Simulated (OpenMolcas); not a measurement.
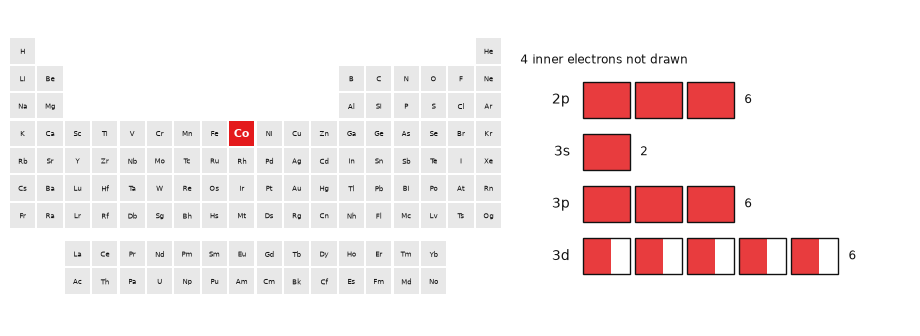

Left, the place of cobalt in the periodic table; right, the outer shells of the leading configuration of the lowest level: a box for each of the 2l + 1 orbitals, shaded by the share of the shell that is filled, with the electron count at the right.

Multiconfigurational calculation for Co³⁺ (part 1 of 2)

System: Co³⁺, among 6 point charges of −2.2 e at 1.71 Å, trigonal prism (D3h), axial distortion 0.87, whose field is part of the energies.
Method: state-averaged CASSCF, active space 6 electrons in the shell 3d, basis ANO-RCC-VDZP, DKH2 scalar Hamiltonian, spin-orbit coupling by RASSI with atomic mean-field integrals (OpenMolcas).

## Summary

- outcome: converged
- energy of the lowest spin-free term: −1402.16279 hartree
- energy of the lowest spin-orbit level: −1402.16568 hartree
- largest spread among components of a term: 0.0 cm⁻¹
- hardware: 1 thread of Arm Neoverse V2, 24 GiB of memory available, shared host
- wall time: 22 s
- peak memory: 0.35 GiB

## Remarks

Without dynamic correlation the splittings between terms come out too large, often by 20 to 50 %. Caveats: point charges lack covalency, field too small at true ligand charges; small active space favours high spin, ground spin may be wrong.

## Input file
```
&GATEWAY
Coord
1

Co 0.0 0.0 0.0
Basis=ANO-RCC-VDZP
Group=NoSym
NoMove
AngMom=0.0 0.0 0.0
AMFI
XField
6 Angstrom 0
1.160026 0.000000 1.256360 -2.200000
-0.580013 1.004612 1.256360 -2.200000
-0.580013 -1.004612 1.256360 -2.200000
1.160026 0.000000 -1.256360 -2.200000
-0.580013 1.004612 -1.256360 -2.200000
-0.580013 -1.004612 -1.256360 -2.200000
&SEWARD
&RASSCF
FileOrb=start.orb
Symmetry=1
Spin=5
nActEl=6 0 0
Inactive=9
Ras2=5
CIRoot=5 5 1
SDav=5
CIMx=300
Iter=120 100
PrWF=0.3
OrbListing=Nothing
MaxOrb=0
SupSym
1
10 10 11 12 13 14 23 24 25 26 27
>>> COPY $Project.JobIph JOB001
&RASSCF
FileOrb=start.orb
Symmetry=1
Spin=3
nActEl=6 0 0
Inactive=9
Ras2=5
CIRoot=45 45 1
SDav=45
CIMx=300
Iter=120 100
PrWF=0.3
OrbListing=Nothing
MaxOrb=0
SupSym
1
10 10 11 12 13 14 23 24 25 26 27
>>> COPY $Project.JobIph JOB002
&RASSCF
FileOrb=start.orb
Symmetry=1
Spin=1
nActEl=6 0 0
Inactive=9
Ras2=5
CIRoot=50 50 1
SDav=50
CIMx=300
Iter=120 100
PrWF=0.3
OrbListing=Nothing
MaxOrb=0
SupSym
1
10 10 11 12 13 14 23 24 25 26 27
>>> COPY $Project.JobIph JOB003
&RASSI
NrOfJobIphs=3 5 45 50
1 2 3 4 5
1 2 3 4 5 6 7 8 9 10 11 12 13 14 15 16 17 18 19 20 21 22 23 24 25 26 27
28 29 30 31 32 33 34 35 36 37 38 39 40 41 42 43 44 45
1 2 3 4 5 6 7 8 9 10 11 12 13 14 15 16 17 18 19 20 21 22 23 24 25 26 27
28 29 30 31 32 33 34 35 36 37 38 39 40 41 42 43 44 45 46 47 48 49 50
IphNames
JOB001
JOB002
JOB003
EJob
SpinOrbit
DIPRint=1.0
SOCoupling=1000.0
Subsets=2
Property=9
'ANGMOM' 1 'ANGMOM' 2 'ANGMOM' 3 'MLTPL  1' 1 'MLTPL  1' 2 'MLTPL  1' 3
'AMFI' 1 'AMFI' 2 'AMFI' 3
SOProperty=3
'ANGMOM' 1 'ANGMOM' 2 'ANGMOM' 3
```

The file start.orb holds starting orbitals from an earlier step. A driver script formed the levels outside the program, from RASSI's spin-orbit matrix and the active-space energies, averaged over the components of each term or state.

Command:
```bash
OMP_NUM_THREADS=1 MOLCAS_MEM=1689 MOLCAS_PROJECT=a pymolcas a.inp > a.log  # once for each step of the input, in one work folder
```

## Log (extracts)
```
--- SEWARD ---
Basis set label: CO.ANO-RCC...5S4P2D1F.

      Electronic valence basis set:
      ------------------
      Associated Effective Charge  27.000000 au
      Associated Actual Charge     27.000000 au
      Nuclear Model: Point charge

      Shell  nPrim  nBasis  Cartesian Spherical Contaminant
         s      21       5        X
         p      15       4        X
         d      10       2                 X
         f       6       1                 X
                  Relativistic Douglas-Kroll-Hess integrals:
                    - DKH order of Hamiltonian: 2
                    - DKH order of Properties : 0
                  Atomic mean-field integrals
--- RASSCF ---
Wave function specifications:
      -----------------------------

      Number of closed shell electrons          18
      Number of electrons in active shells       6
      Max number of holes in RAS1 space          0
      Max nr of electrons in RAS3 space          0
      Number of inactive orbitals                9
      Number of active orbitals                  5
      Number of secondary orbitals              20
      Spin quantum number                      2.0
      State symmetry                             1
Orbital specifications:
      -----------------------

      Symmetry species                           1
                                                 a
      Frozen orbitals                            0
      Inactive orbitals                          9
      Active orbitals                            5
      RAS1 orbitals                              0
      RAS2 orbitals                              5
      RAS3 orbitals                              0
      Secondary orbitals                        20
      Deleted orbitals                           0
      Number of basis functions                 34
      Number of CSFs                             5
      Number of root(s) required                 5
      Iter CI   SX   CI       RASSCF       Energy    max ROT     max BLB   max BLB  Level Ln srch  Step   QN
          iter iter root      energy       change     param      element    value   shift minimum  type update
 Nr of preliminary CI iterations:   1
      Total energies have been shifted. Add                -1000.00 au
        1   1    7    0  -401.79921584    0.00E+00  -1.84E-01*  11  24 1  5.04E-01*  0.00   0.00    SX    NO
        2   1    7    0  -402.05529910   -2.56E-01*  9.72E-02    7  20 1  3.58E-01*  0.00   0.00    SX    NO
        3   1    7    0  -402.08442334   -2.91E-02* -6.97E-02    9  22 1 -1.87E-01*  0.00   0.00    SX    NO
        4   1    6    0  -402.10069471   -1.63E-02*  5.13E-02    7  20 1  1.45E-01*  0.00   0.00    SX    NO
        5   1    6    0  -402.10669392   -6.00E-03* -2.05E-02    9  22 1 -1.06E-01*  0.00   0.56    LS   YES
        6   1    5    0  -402.11618824   -9.49E-03* -2.52E-03   14  27 1  7.01E-03*  0.00   1.09    QN   YES
        7   1    5    0  -402.11626904   -8.08E-05*  6.21E-05    7  20 1  8.60E-04*  0.00   0.98    QN   YES
        8   1    4    0  -402.11626928   -2.37E-07* -9.42E-06    7  20 1  1.03E-04*  0.00   1.14    QN   YES
        9   1    3    0  -402.11626928   -4.29E-09  -3.52E-07    9  22 1 -1.23E-06   0.00   1.00    QN   YES
      Convergence after  9 iterations
       10   1    3    0  -402.11626928   -4.55E-13  -3.52E-07    9  22 1 -1.77E-07   0.00   1.00    QN   YES
      Natural orbitals and occupation numbers for root  1
      sym 1:   2.000000   1.000000   1.000000   1.000000   1.000000
      Natural orbitals and occupation numbers for root  2
      sym 1:   2.000000   1.000000   1.000000   1.000000   1.000000
      Natural orbitals and occupation numbers for root  3
      sym 1:   1.000000   1.000000   2.000000   1.000000   1.000000
::    RASSCF root number  1 Total energy:  -1402.16279019
::    RASSCF root number  2 Total energy:  -1402.16279019
::    RASSCF root number  3 Total energy:  -1402.08699639
::    RASSCF root number  4 Total energy:  -1402.08438483
::    RASSCF root number  5 Total energy:  -1402.08438483
--- RASSCF ---
Wave function specifications:
      -----------------------------

      Number of closed shell electrons          18
      Number of electrons in active shells       6
      Max number of holes in RAS1 space          0
      Max nr of electrons in RAS3 space          0
      Number of inactive orbitals                9
      Number of active orbitals                  5
      Number of secondary orbitals              20
      Spin quantum number                      1.0
      State symmetry                             1
Orbital specifications:
      -----------------------

      Symmetry species                           1
                                                 a
      Frozen orbitals                            0
      Inactive orbitals                          9
      Active orbitals                            5
      RAS1 orbitals                              0
      RAS2 orbitals                              5
      RAS3 orbitals                              0
      Secondary orbitals                        20
      Deleted orbitals                           0
      Number of basis functions                 34
      Number of CSFs                            45
      Number of root(s) required                45
      Iter CI   SX   CI       RASSCF       Energy    max ROT     max BLB   max BLB  Level Ln srch  Step   QN
          iter iter root      energy       change     param      element    value   shift minimum  type update
 Nr of preliminary CI iterations:   1
      Total energies have been shifted. Add                -1000.00 au
        1   1    4    0  -401.93793746    0.00E+00  -1.07E-02   11  24 1 -2.19E-02*  0.00   0.00    SX    NO
        2   1    6    0  -401.93845391   -5.16E-04*  5.70E-03    7  20 1 -2.31E-02*  0.00   0.00    SX    NO
        3   1    6    0  -401.93858482   -1.31E-04* -4.82E-03    8  21 1  1.49E-02*  0.00   0.00    SX    NO
        4   1    6    0  -401.93865851   -7.37E-05* -3.73E-03    8  21 1 -1.21E-02*  0.00   0.00    SX    NO
        5   1    6    0  -401.93870504   -4.65E-05*  1.62E-03    8  21 1  9.44E-03*  0.00   0.56    LS   YES
        6   1    4    0  -401.93877815   -7.31E-05* -1.60E-05    9  22 1  6.40E-05   0.00   1.01    QN   YES
        7   1    3    0  -401.93877816   -5.35E-09  -4.00E-07    7  20 1 -2.84E-06   0.00   1.01    QN   YES
      Convergence after  7 iterations
        8   1    3    0  -401.93877816   -5.23E-12  -4.00E-07    8  21 1 -5.21E-07   0.00   1.01    QN   YES
      Natural orbitals and occupation numbers for root  1
      sym 1:   1.838500   0.860891   1.222769   0.407540   1.670300
      Natural orbitals and occupation numbers for root  2
      sym 1:   1.670300   0.407540   1.838500   0.860891   1.222769
      Natural orbitals and occupation numbers for root  3
      sym 1:   1.581120   0.773868   1.581120   1.031946   1.031946
::    RASSCF root number  1 Total energy:  -1402.04537725
::    RASSCF root number  2 Total energy:  -1402.04537725
::    RASSCF root number  3 Total energy:  -1402.03584022
::    RASSCF root number  4 Total energy:  -1402.03517345
::    RASSCF root number  5 Total energy:  -1402.03517345
::    RASSCF root number  6 Total energy:  -1402.03445987
::    RASSCF root number  7 Total energy:  -1402.03445987
::    RASSCF root number  8 Total energy:  -1402.02830016
::    RASSCF root number  9 Total energy:  -1402.02830016
::    RASSCF root number 10 Total energy:  -1402.00898281
::    RASSCF root number 11 Total energy:  -1402.00898281
::    RASSCF root number 12 Total energy:  -1402.00807398
::    RASSCF root number 13 Total energy:  -1402.00807398
::    RASSCF root number 14 Total energy:  -1402.00714293
::    RASSCF root number 15 Total energy:  -1402.00198454
::    RASSCF root number 16 Total energy:  -1402.00198454
::    RASSCF root number 17 Total energy:  -1401.99571994
::    RASSCF root number 18 Total energy:  -1401.99571994
::    RASSCF root number 19 Total energy:  -1401.99492876
::    RASSCF root number 20 Total energy:  -1401.97317037
::    RASSCF root number 21 Total energy:  -1401.97317037
::    RASSCF root number 22 Total energy:  -1401.97214420
::    RASSCF root number 23 Total energy:  -1401.97214420
::    RASSCF root number 24 Total energy:  -1401.95852662
::    RASSCF root number 25 Total energy:  -1401.95852662
::    RASSCF root number 26 Total energy:  -1401.95797938
::    RASSCF root number 27 Total energy:  -1401.95558335
::    RASSCF root number 28 Total energy:  -1401.95558335
::    RASSCF root number 29 Total energy:  -1401.94289946
::    RASSCF root number 30 Total energy:  -1401.94289946
--- RASSCF ---
Wave function specifications:
      -----------------------------

      Number of closed shell electrons          18
      Number of electrons in active shells       6
      Max number of holes in RAS1 space          0
      Max nr of electrons in RAS3 space          0
      Number of inactive orbitals                9
      Number of active orbitals                  5
      Number of secondary orbitals              20
      Spin quantum number                      0.0
      State symmetry                             1
Orbital specifications:
      -----------------------

      Symmetry species                           1
                                                 a
      Frozen orbitals                            0
      Inactive orbitals                          9
      Active orbitals                            5
      RAS1 orbitals                              0
      RAS2 orbitals                              5
      RAS3 orbitals                              0
      Secondary orbitals                        20
      Deleted orbitals                           0
      Number of basis functions                 34
      Number of CSFs                            50
      Number of root(s) required                50
      Iter CI   SX   CI       RASSCF       Energy    max ROT     max BLB   max BLB  Level Ln srch  Step   QN
          iter iter root      energy       change     param      element    value   shift minimum  type update
 Nr of preliminary CI iterations:   1
      Total energies have been shifted. Add                -1000.00 au
        1   1    4    0  -401.85045208    0.00E+00  -4.44E-03   11  24 1 -9.13E-03*  0.00   0.00    SX    NO
        2   1    6    0  -401.85058010   -1.28E-04*  2.34E-03    7  20 1 -1.15E-02*  0.00   0.00    SX    NO
        3   1    6    0  -401.85061211   -3.20E-05*  2.00E-03    8  21 1  7.47E-03*  0.00   0.00    SX    NO
        4   1    6    0  -401.85063062   -1.85E-05*  1.55E-03    8  21 1 -6.12E-03*  0.00   0.00    SX    NO
        5   1    5    0  -401.85064225   -1.16E-05*  6.81E-04    7  20 1  4.78E-03*  0.00   0.56    LS   YES
        6   1    3    0  -401.85066111   -1.89E-05* -4.36E-06   11  24 1 -1.37E-05   0.00   1.00    QN   YES
        7   1    3    0  -401.85066111   -4.83E-10   2.69E-07    8  21 1 -2.17E-06   0.00   1.04    QN   YES
      Convergence after  7 iterations
        8   1    3    0  -401.85066111   -4.77E-12   2.69E-07    7  20 1 -3.00E-07   0.00   1.04    QN   YES
      Natural orbitals and occupation numbers for root  1
      sym 1:   1.808917   1.772352   1.808917   0.304907   0.304907
      Natural orbitals and occupation numbers for root  2
      sym 1:   1.705043   1.884613   1.101840   0.398944   0.909561
      Natural orbitals and occupation numbers for root  3
      sym 1:   1.705043   1.101840   1.884613   0.398944   0.909561
::    RASSCF root number  1 Total energy:  -1402.00644624
::    RASSCF root number  2 Total energy:  -1401.99727045
::    RASSCF root number  3 Total energy:  -1401.99727045
::    RASSCF root number  4 Total energy:  -1401.98044636
::    RASSCF root number  5 Total energy:  -1401.98044636
::    RASSCF root number  6 Total energy:  -1401.97611434
::    RASSCF root number  7 Total energy:  -1401.97611434
::    RASSCF root number  8 Total energy:  -1401.96995862
::    RASSCF root number  9 Total energy:  -1401.96504476
::    RASSCF root number 10 Total energy:  -1401.96504476
::    RASSCF root number 11 Total energy:  -1401.95178833
::    RASSCF root number 12 Total energy:  -1401.95178833
::    RASSCF root number 13 Total energy:  -1401.94156671
::    RASSCF root number 14 Total energy:  -1401.94156671
::    RASSCF root number 15 Total energy:  -1401.93632409
::    RASSCF root number 16 Total energy:  -1401.93632409
::    RASSCF root number 17 Total energy:  -1401.91340030
::    RASSCF root number 18 Total energy:  -1401.91340030
::    RASSCF root number 19 Total energy:  -1401.91328495
::    RASSCF root number 20 Total energy:  -1401.91328495
::    RASSCF root number 21 Total energy:  -1401.91076784
::    RASSCF root number 22 Total energy:  -1401.91076784
::    RASSCF root number 23 Total energy:  -1401.90509318
::    RASSCF root number 24 Total energy:  -1401.90509318
::    RASSCF root number 25 Total energy:  -1401.90354550
::    RASSCF root number 26 Total energy:  -1401.90354550
::    RASSCF root number 27 Total energy:  -1401.90162350
::    RASSCF root number 28 Total energy:  -1401.89607432
::    RASSCF root number 29 Total energy:  -1401.88099986
::    RASSCF root number 30 Total energy:  -1401.86720600
```

(Continued in part 2.)
